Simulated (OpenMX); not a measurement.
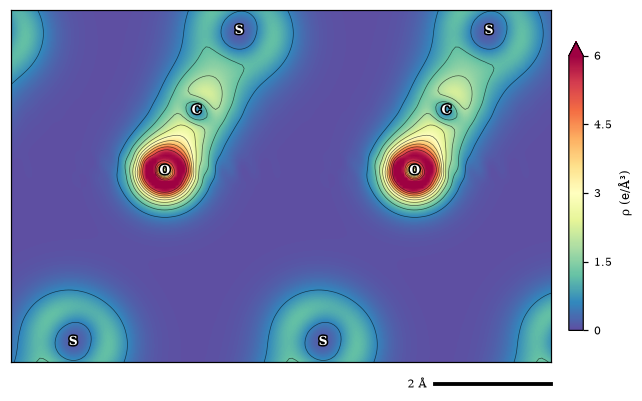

*CSO. Valence electron density on the (011̄) plane of the conventional cell.*

Space group P1; a structure from a database of computed crystals, not necessarily the ambient phase; changed on purpose from its base cell (strain xy of -0.005 (engineering), atoms clamped); not relaxed (largest force 0.4 eV/Å).

Theory: Kohn-Sham DFT of a periodic cell, PBE, OpenMX 2013 LDA set in OpenMX.

```cif
data_structure
_symmetry_space_group_name_H-M 'P 1'
_symmetry_Int_Tables_number 1
_cell_length_a 4.3011
_cell_length_b 4.3083
_cell_length_c 4.3156
_cell_angle_alpha 99.915
_cell_angle_beta 99.736
_cell_angle_gamma 99.556
_cell_volume 76.06
loop_
_atom_site_label
_atom_site_type_symbol
_atom_site_fract_x
_atom_site_fract_y
_atom_site_fract_z
_atom_site_occupancy
S1 S 0.45900 0.45900 0.45900 1
O1 O 0.00851 0.00851 0.00851 1
C1 C 0.20230 0.20230 0.20230 1
```

Q: Interpret the plot.

A:
- The plane passes through S, O and C nuclei.
- C–O (1.18 Å): ρ at the midpoint is about 3.4 e/Å³.
- C–S (1.56 Å): the density is about 1.6 e/Å³ at the midpoint.
- The density dies away to nearly zero in the voids.

Q: Metal or insulator at this level of theory?

A: It is gapped, with a Kohn–Sham gap of 5.1 eV on the k-point mesh (the band edges may lie off the mesh, which would make the gap smaller).

Run time: the PBE single point behind this (3 atoms in its input) needed 46 s on one thread of Arm Neoverse V2. Command: `openmx CSO.dat -nt 1 > CSO.std`. The host was shared, so the time is rough.
